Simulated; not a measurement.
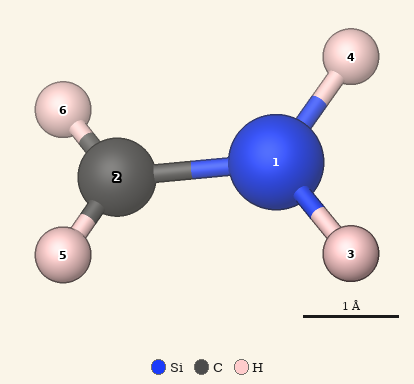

*The structure as given in the input (ball-and-stick view, seen at a tilt; atoms are numbered from 1 in the order of the input).*

Bond lengths as drawn: C–H 1.08 Å, C–Si 1.70 Å and H–Si 1.48 Å.

**Single-point calculation of CH$_{4}$Si**

The run: single-point calculation of CH$_{4}$Si. Method and program: RKS CAM-B3LYP-D4/def2-TZVPP.

The geometry comes from this level: PBE0-D4/def2-TZVP.

The input:
```yaml
crystal:
  periodic: [false, false, false]
  atoms:
    - {symbol: Si, position_ang: [-0.298288, 1.380906, 0.294331]}
    - {symbol: C, position_ang: [-0.235711, 1.736437, -1.365593]}
    - {symbol: H, position_ang: [-1.564122, 1.349771, 1.056727]}
    - {symbol: H, position_ang: [0.908813, 1.078016, 1.091648]}
    - {symbol: H, position_ang: [-1.126524, 1.957453, -1.941968]}
    - {symbol: H, position_ang: [0.697667, 1.756791, -1.916049]}
basis:
  gaussian: {orbitals: def2-TZVPP}
hamiltonian: {xc: {name: CAM-B3LYP}, dispersion: d4}
```

Run on 4 threads of Arm Neoverse V2, 23 GiB of memory available, shared host.

Command:
```bash
dft run in.yaml --threads 4 --pin off --events-out ev --progress --plain --max-ram 9574MiB
```

What the program printed:
```
Functional definition: CAM-B3LYP
  name "CAM-B3LYP"
  cite "Yanai, Tew & Handy, Chem. Phys. Lett. 393, 51 (2004) doi:10.1016/j.cplett.2004.06.011"
  cite "Iikura, Tsuneda, Yanai & Hirao, J. Chem. Phys. 115, 3540 (2001) doi:10.1063/1.1383587"
  cite "Becke, Phys. Rev. A 38, 3098 (1988) doi:10.1103/PhysRevA.38.3098"
  cite "Lee, Yang & Parr, Phys. Rev. B 37, 785 (1988) doi:10.1103/PhysRevB.37.785"
  cite "Vosko, Wilk & Nusair, Can. J. Phys. 58, 1200 (1980) doi:10.1139/p80-159"
  parameter alpha = 0.19
  parameter beta = 0.46
  parameter omega = 0.33/bohr
  parameter ac = 0.81
  # Exact exchange under (alpha + beta erf(omega r))/r, Becke's under what is left of 1/r.
  exchange = (1 - alpha - beta)*b88_x + beta*b88_x_sr(omega) + alpha*exact_x + beta*exact_x_lr(omega)
  correlation = (1 - ac)*vwn5_c + ac*lyp_c
707 factors; their error is unknown
186 factors; integrals over basis functions are off by at most 1.6e-5 eV
mean field evaluation 1: about -8971.4480 eV, gradient 5.3e1 eV
mean field evaluation 2: about -8964.7548 eV, gradient 6.6e1 eV
mean field evaluation 4: about -8978.1817 eV, gradient 1.4e0 eV
mean field evaluation 8: about -8978.1875 eV, gradient 3.9e-2 eV
mean field evaluation 16: about -8978.1932 eV, gradient 1.8e-5 eV
mean field -8978.19323857 eV, -329.9425158794 hartree, gradient 1.8e-5 eV, S^2 0.000000; 0 other end points of the search recorded, 0 dependent functions left out
reference -8978.19334601 eV, -329.9425198277 hartree; 12, 12 occupied and 117, 117 virtual orbitals, 707 factors
Total energy: -8978.26119461 eV, -329.9450132181 hartree
```

Summary:

```tsv
quantity	value
outcome	converged
total energy	−8978.2612 eV
mean-field energy	−8978.1933 eV
dispersion energy	−0.0678 eV
SCF solution under orbital rotations	stable
wall time	0.6 s (CPU time 1.9 s)
peak memory	0.49 GiB
```
